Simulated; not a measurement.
# BeS+ (doublet): correlated methods under varied settings at distance S1–Be2 = 6.141 Å

What do other methods and options give for BeS+ (doublet) at this geometry, and how long do they take?

Method: the settings change from run to run; program: unnamed code, Gaussian basis.

39 further runs of the same task are left out: 22 for a known fault of the program, 12 that didn't finish, 5 set aside as unsound or not needed.

**1. The system**

The geometry derives from a PBE0/def2-TZVP stationary point (not a proven minimum). One bond is set to the value named and the two fragments are kept rigid.

2 atoms, charge 1, spin multiplicity 2.

Atoms are counted from 1 here; the program's logs count them from 0.

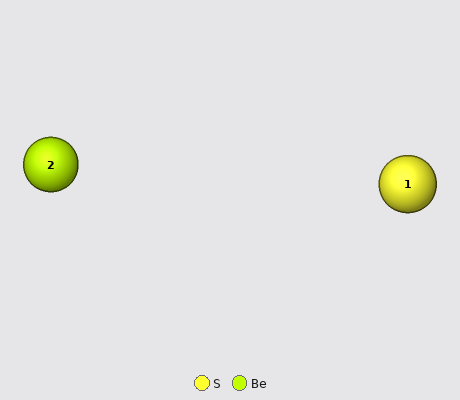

The geometry (sulfur yellow, beryllium green); atoms are numbered from 1 in the order of the file.

**2. HF/def2-SVPD**

The input, in.yaml:

```yaml
crystal:
  periodic: [false, false, false]
  atoms:
    - {symbol: S, position_ang: [0.000000, 0.000000, 0.000000]}
    - {symbol: Be, position_ang: [0.000000, 0.000000, 6.141000]}
basis:
  gaussian: {orbitals: def2-SVPD}
total_charge: 1
magnetization: {spin_polarized: true, initial_magnetization: 1}
hamiltonian: {xc: hf}
output: {forces: true, orbitals: {seedname: orbitals}}
```

Started as:

```
$ dft run in.yaml --threads 1 --pin off --events-out ev --progress --plain --max-ram 2393MiB
```

Standard output:

```text
Functional definition: HF
  name "HF"
  cite "Fock, Z. Phys. 61, 126 (1930) doi:10.1007/BF01340294"
  parent pbe
  exchange = exact_x
  correlation = 0
399 factors; integrals over basis functions are off by at most 2.0e-4 eV
mean field evaluation 1: about -11185.6531 eV, gradient 2.1e1 eV
mean field evaluation 2: about -11185.6611 eV, gradient 2.1e1 eV
mean field evaluation 4: about -11187.6062 eV, gradient 1.2e1 eV
mean field evaluation 8: about -11187.6063 eV, gradient 1.2e1 eV
mean field evaluation 16: about -11201.0805 eV, gradient 1.1e-3 eV
mean field evaluation 32: about -11201.1471 eV, gradient 1.7e-2 eV
mean field evaluation 64: about -11201.0809 eV, gradient 9.9e-2 eV
mean field evaluation 96: about -11200.6308 eV, gradient 2.1e-6 eV
mean field evaluation 128: about -11201.0804 eV, gradient 3.8e-2 eV
mean field evaluation 160: about -11198.2095 eV, gradient 1.1e0 eV
mean field evaluation 192: about -11199.3204 eV, gradient 6.3e0 eV
mean field evaluation 224: about -11192.7396 eV, gradient 9.8e0 eV
mean field -11201.14706546 eV, -411.6345622453 hartree, gradient 2.7e-6 eV, S^2 1.759460; 6 other end points of the search recorded, 0 dependent functions left out
the calculation of the forces begins
reference -11201.14706546 eV, -411.6345622453 hartree; 10, 9 occupied and 29, 30 virtual orbitals, 399 factors
Total energy: -11201.14706546 eV, -411.6345622453 hartree
Atom 0 at     0.000000     0.000000     0.000000 Å, force    -0.000000    -0.000000     0.033073 eV/Å
Atom 1 at     0.000000     0.000000     6.141000 Å, force     0.000000     0.000000    -0.033073 eV/Å
Dipole moment:     0.000000    -0.000000     4.817258 e Å
```

Wall time 0.84 s (1 thread of Arm Neoverse V2, shared host).

From the report: ⟨S²⟩ of the determinant 1.759 (pure doublet: 0.75). The determinant is far from a pure spin state, so its energy mixes those of several spin states (harmless only where they are near-degenerate, as at dissociation).

**3. CCSDT(Q) on ROHF/cc-pVDZ**

The input, in.yaml:

```yaml
crystal:
  periodic: [false, false, false]
  atoms:
    - {symbol: S, position_ang: [0.000000, 0.000000, 0.000000]}
    - {symbol: Be, position_ang: [0.000000, 0.000000, 6.141000]}
basis:
  gaussian: {orbitals: cc-pVDZ}
total_charge: 1
magnetization: {spin_polarized: false, initial_magnetization: 1}
correlation: {method: ccsdt_q, electrons: outside_noble_gas}
scf: {lower_state_search: full}
output: {forces: true}
```

The command is unchanged.

Standard output:

```text
Functional definition: HF
  name "HF"
  cite "Fock, Z. Phys. 61, 126 (1930) doi:10.1007/BF01340294"
  parent pbe
  exchange = exact_x
  correlation = 0
535 factors; integrals over basis functions are off by at most 1.7e-7 eV
mean field evaluation 1: about -11189.1744 eV, gradient 2.7e1 eV
mean field evaluation 2: about -11189.1959 eV, gradient 2.7e1 eV
mean field evaluation 4: about -11202.4171 eV, gradient 4.1e0 eV
mean field evaluation 8: about -11202.6279 eV, gradient 1.1e0 eV
mean field evaluation 16: about -11202.6609 eV, gradient 1.6e-5 eV
mean field evaluation 32: about -11201.2266 eV, gradient 4.0e-1 eV
mean field evaluation 64: about -11202.6609 eV, gradient 1.5e-6 eV
mean field evaluation 96: about -11201.1593 eV, gradient 4.1e-4 eV
mean field evaluation 128: about -11200.9957 eV, gradient 4.4e0 eV
mean field evaluation 160: about -11202.6216 eV, gradient 7.0e-1 eV
mean field evaluation 192: about -11202.0493 eV, gradient 1.1e1 eV
mean field evaluation 224: about -11201.1154 eV, gradient 5.2e0 eV
mean field evaluation 256: about -11197.3425 eV, gradient 5.9e0 eV
mean field evaluation 288: about -11202.6609 eV, gradient 8.0e-6 eV
mean field evaluation 320: about -11201.0156 eV, gradient 6.6e0 eV
mean field evaluation 352: about -11202.6608 eV, gradient 3.5e-2 eV
mean field evaluation 384: about -11200.6805 eV, gradient 1.4e-3 eV
mean field evaluation 416: about -11201.1463 eV, gradient 3.9e0 eV
mean field evaluation 448: about -11200.6805 eV, gradient 4.2e-3 eV
mean field evaluation 480: about -11202.6340 eV, gradient 7.3e-1 eV
mean field evaluation 512: about -11202.6609 eV, gradient 7.8e-3 eV
mean field evaluation 544: about -11200.6807 eV, gradient 3.1e-2 eV
mean field evaluation 576: about -11200.6807 eV, gradient 3.1e-2 eV
mean field evaluation 608: about -11198.5328 eV, gradient 2.6e0 eV
mean field evaluation 640: about -11198.6758 eV, gradient 4.8e-2 eV
mean field evaluation 672: about -11198.5617 eV, gradient 1.8e-2 eV
mean field evaluation 704: about -11198.6688 eV, gradient 3.1e-3 eV
mean field evaluation 736: about -11193.0018 eV, gradient 1.7e0 eV
mean field evaluation 768: about -11192.8598 eV, gradient 4.5e-2 eV
mean field evaluation 800: about -11192.9545 eV, gradient 1.5e0 eV
mean field evaluation 832: about -11192.8407 eV, gradient 6.2e-3 eV
mean field evaluation 864: about -11202.6292 eV, gradient 9.5e-1 eV
mean field evaluation 896: about -11200.6809 eV, gradient 4.6e-2 eV
mean field evaluation 928: about -11201.7786 eV, gradient 7.9e0 eV
mean field evaluation 960: about -11202.6609 eV, gradient 1.2e-2 eV
mean field evaluation 992: about -11201.1593 eV, gradient 1.3e-3 eV
mean field evaluation 1024: about -11200.6805 eV, gradient 9.5e-4 eV
mean field -11202.66088459 eV, -411.6901940723 hartree, gradient 2.5e-6 eV, S^2 0.750000; 20 other end points of the search recorded, 0 dependent functions left out
mean field evaluation 1056: about -11189.1431 eV, gradient 2.0e1 eV
mean field evaluation 1088: about -11204.8745 eV, gradient 1.6e-1 eV
mean field evaluation 1120: about -11204.9387 eV, gradient 4.0e-1 eV
mean field evaluation 1152: about -11202.2614 eV, gradient 1.4e1 eV
mean field evaluation 1184: about -11204.8822 eV, gradient 8.8e-6 eV
mean field evaluation 1216: about -11204.3933 eV, gradient 2.3e-1 eV
mean field evaluation 1248: about -11204.8792 eV, gradient 4.8e-1 eV
mean field evaluation 1280: about -11201.2534 eV, gradient 2.4e0 eV
mean field evaluation 1312: about -11182.8929 eV, gradient 1.6e1 eV
mean field evaluation 1344: about -11202.6609 eV, gradient 3.5e-2 eV
mean field evaluation 1376: about -11204.9407 eV, gradient 7.1e-4 eV
mean field evaluation 1408: about -11201.2061 eV, gradient 4.3e-2 eV
mean field evaluation 1440: about -11201.2360 eV, gradient 1.9e-1 eV
determinant -11202.66088459 eV, -411.6901940723 hartree, with singles and doubles -11206.16633299 eV, -411.8190169250 hartree
determinant -11202.55255449 eV, -411.6862130146 hartree, with singles and doubles -11206.08291350 eV, -411.8159513154 hartree
determinant -11201.23870978 eV, -411.6379301121 hartree, with singles and doubles -11206.15507523 eV, -411.8186032099 hartree
determinant -11201.15929869 eV, -411.6350118085 hartree, with singles and doubles -11206.09170142 eV, -411.8162742655 hartree
determinant -11200.68546397 eV, -411.6175987038 hartree, with no singles and doubles
determinant -11200.68054678 eV, -411.6174180001 hartree, with no singles and doubles
determinant -11200.67785809 eV, -411.6173191927 hartree, with no singles and doubles
determinant -11202.66088459 eV, -411.6901940723 hartree, with singles and doubles -11206.16155805 eV, -411.8188414491 hartree
determinant -11202.55255449 eV, -411.6862130146 hartree, with singles and doubles -11206.08283685 eV, -411.8159484984 hartree
determinant -11202.66088459 eV, -411.6901940723 hartree, with singles and doubles -11206.17182089 eV, -411.8192186016 hartree
determinant -11202.55255449 eV, -411.6862130146 hartree, with singles and doubles -11206.08842923 eV, -411.8161540148 hartree
determinant -11201.23870978 eV, -411.6379301121 hartree, with singles and doubles -11207.67021859 eV, -411.8742837014 hartree
determinant -11201.15929869 eV, -411.6350118085 hartree, with singles and doubles -11207.67111331 eV, -411.8743165820 hartree
unrestricted determinant -11204.94067658 eV, -411.7739748828 hartree, S^2 1.7570
6 core orbitals not correlated: weight in the atoms' cores, before any rotation towards them, 1.000 or more for the frozen orbitals, at most 0.000 for the correlated occupied ones
reference -11201.23870978 eV, -411.6379301121 hartree; 4, 3 occupied and 22, 23 virtual orbitals, 535 factors
second order -4.44651596 eV of doubles, -0.09247551 eV of singles
cycle   1  -6.43147987 eV  change    2.9e-5 eV  update   2.6e-2
cycle   2  -6.45347649 eV  change   -2.2e-2 eV  update   8.9e-3
cycle   3  -6.47552762 eV  change   -2.2e-2 eV  update   3.8e-3
cycle   4  -6.47306259 eV  change    2.5e-3 eV  update   8.9e-4
cycle   5  -6.47406048 eV  change   -1.0e-3 eV  update   5.4e-4
cycle   6  -6.47540607 eV  change   -1.3e-3 eV  update   2.3e-4
cycle   7  -6.47372382 eV  change    1.7e-3 eV  update   1.9e-4
cycle   8  -6.47483795 eV  change   -1.1e-3 eV  update   1.9e-4
cycle   9  -6.47469125 eV  change    1.5e-4 eV  update   8.5e-5
cycle  10  -6.47422594 eV  change    4.7e-4 eV  update   5.3e-5
cycle  11  -6.47442451 eV  change   -2.0e-4 eV  update   5.4e-5
cycle  12  -6.47447018 eV  change   -4.6e-5 eV  update   1.7e-5
cycle  13  -6.47447150 eV  change   -1.3e-6 eV  update   1.2e-5
cycle  14  -6.47446872 eV  change    2.8e-6 eV  update   1.1e-5
cycle  15  -6.47445905 eV  change    9.7e-6 eV  update   1.1e-5
cycle  16  -6.47447208 eV  change   -1.3e-5 eV  update   9.6e-6
cycle  17  -6.47447265 eV  change   -5.7e-7 eV  update   1.1e-5
cycle  18  -6.47447078 eV  change    1.9e-6 eV  update   1.0e-5
cycle  19  -6.47447057 eV  change    2.1e-7 eV  update   9.0e-6
cycle  20  -6.47447052 eV  change    4.9e-8 eV  update   8.5e-6
cycle  21  -6.47446776 eV  change    2.8e-6 eV  update   7.6e-6
cycle  22  -6.47446499 eV  change    2.8e-6 eV  update   6.6e-6
cycle  23  -6.47446621 eV  change   -1.2e-6 eV  update   5.7e-6
cycle  24  -6.47446623 eV  change   -2.0e-8 eV  update   5.2e-6
cycle  25  -6.47446257 eV  change    3.7e-6 eV  update   4.7e-6
cycle  26  -6.47445162 eV  change    1.1e-5 eV  update   3.6e-6
cycle  27  -6.47444781 eV  change    3.8e-6 eV  update   2.5e-6
cycle  28  -6.47444704 eV  change    7.7e-7 eV  update   1.9e-6
cycle  29  -6.47444729 eV  change   -2.5e-7 eV  update   1.6e-6
cycle  30  -6.47444438 eV  change    2.9e-6 eV  update   1.3e-6
cycle  31  -6.47444162 eV  change    2.8e-6 eV  update   9.5e-7
cycle  32  -6.47443966 eV  change    2.0e-6 eV  update   5.9e-7
cycle  33  -6.47443986 eV  change   -2.0e-7 eV  update   4.0e-7
cycle  34  -6.47443975 eV  change    1.1e-7 eV  update   2.7e-7
cycle  35  -6.47443964 eV  change    1.0e-7 eV  update   1.9e-7
cycle  36  -6.47443952 eV  change    1.2e-7 eV  update   1.3e-7
cycle  37  -6.47443949 eV  change    3.2e-8 eV  update   7.1e-8
cycle  38  -6.47443958 eV  change   -9.1e-8 eV  update   4.2e-8
cycle  39  -6.47443960 eV  change   -2.2e-8 eV  update   2.7e-8
cycle  40  -6.47443960 eV  change   -4.9e-9 eV  update   1.9e-8
cycle  41  -6.47443959 eV  change    1.3e-8 eV  update   1.4e-8
cycle  42  -6.47443960 eV  change   -6.1e-9 eV  update   9.1e-9
cycle  43  -6.47443960 eV  change   -3.3e-9 eV  update   7.7e-9
cycle  44  -6.47443961 eV  change   -1.2e-8 eV  update   7.0e-9
cycle  45  -6.47443961 eV  change    1.6e-9 eV  update   6.1e-9
cycle  46  -6.47443962 eV  change   -7.4e-9 eV  update   5.6e-9
cycle  47  -6.47443963 eV  change   -7.8e-9 eV  update   4.6e-9
cycle  48  -6.47443964 eV  change   -1.0e-8 eV  update   3.6e-9
cycle  49  -6.47443964 eV  change   -5.8e-9 eV  update   2.5e-9
perturbative correction -0.00955849 eV, -0.0003512680 hartree
WARN: the results are in doubt because among natural orbitals the method converges to other amplitudes
the calculation of the forces begins
Total energy: -11207.72270791 eV, -411.8762126484 hartree
Atom 0 at     0.000000     0.000000     0.000000 Å, force    -0.000000    -0.000000    -0.002825 eV/Å
Atom 1 at     0.000000     0.000000     6.141000 Å, force     0.000000     0.000000     0.002825 eV/Å
Dipole moment:     0.000000    -0.000000     4.872460 e Å
In doubt: among natural orbitals the method converges to other amplitudes
```

It took 55 s on 1 thread of Arm Neoverse V2, shared host; peak memory 0.34 GiB.

From the report: correlation -6.4840 eV; T1 0.555; largest double amplitude 0.12. Mind the lines of doubt at the end of the log.

(Part 1 of 2 ends here.)
